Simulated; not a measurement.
# Neighbours in K₃SbS₃, shell by shell

K₃SbS₃, cubic, space group P2₁3 (No. 198), with a = 9.493 Å. Cell and atoms were relaxed with r²SCAN.

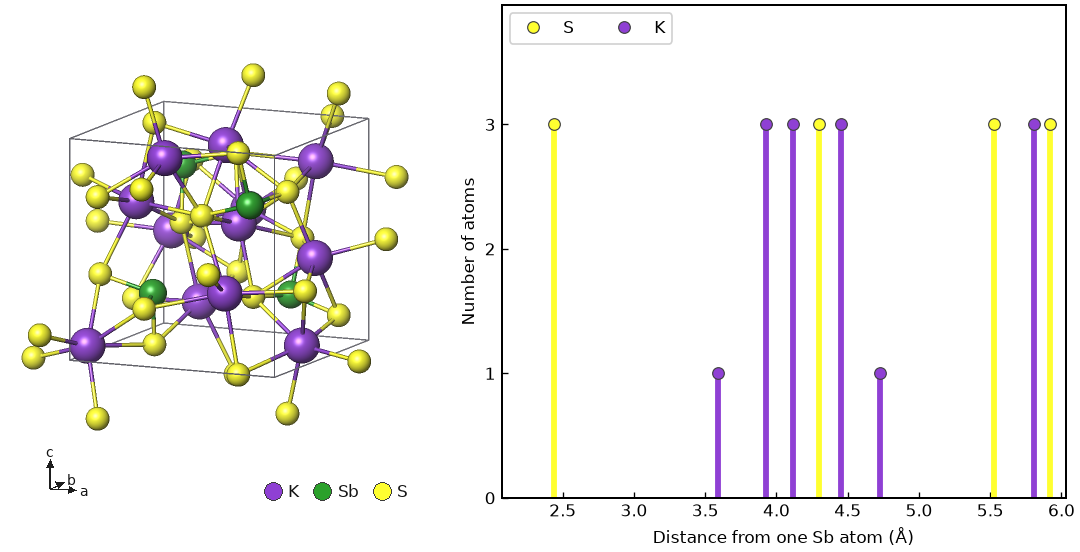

Counting outward from one Sb, the atoms come in shells: 3 S at 2.44 Å, 1 K at 3.59 Å, 3 K at 3.93 Å and 3 K at 4.12 Å. These are the distances at which a pair distribution function of the crystal peaks.

| distance (Å) | element | atoms |
| --- | --- | --- |
| 2.436 | S | 3 |
| 3.592 | K | 1 |
| 3.925 | K | 3 |
| 4.116 | K | 3 |
| 4.297 | S | 3 |
| 4.452 | K | 3 |
| 4.725 | K | 1 |
| 5.525 | S | 3 |
| 5.809 | K | 3 |
| 5.917 | S | 3 |

The run says nothing on whether this crystal structure is the stable one.

Cost of the run (cell relaxation, r2SCAN, K3SbS3, 28 atoms, k-mesh 3×3×3, cutoff 500 eV): 90 s of wall time on 4 threads of Arm Neoverse V2, shared host.
